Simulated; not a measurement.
# Which axis? Three views of EuAl₄

EuAl₄ in the tetragonal space group I4/mmm, with a = 4.199 Å and c = 11.116 Å. Cell and atoms were relaxed with PBEsol with D3(BJ) dispersion.

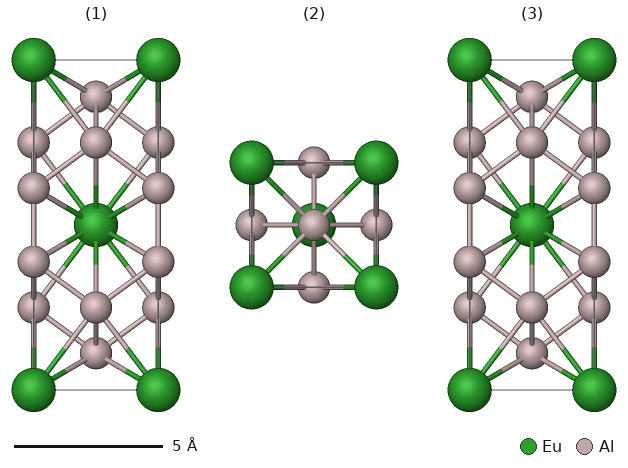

## Exercises

1. Which panel looks down c?

## Answers

1. Panel (2). Down c the outline of a tetragonal cell is a square, 4.20 Å on a side. The other two show rectangles of 4.20 by 11.12 Å.

Atoms that lie behind one another merge in such a view: the 27 balls drawn show at 17 places down a, 17 places down b and 9 places down c.

Run time: 1.9 min on 4 threads of Arm Neoverse V1, shared host (cell relaxation, PBEsol+D3(BJ), spin-polarised, EuAl4, 10 atoms, k-mesh 8×8×8, cutoff 420 eV).
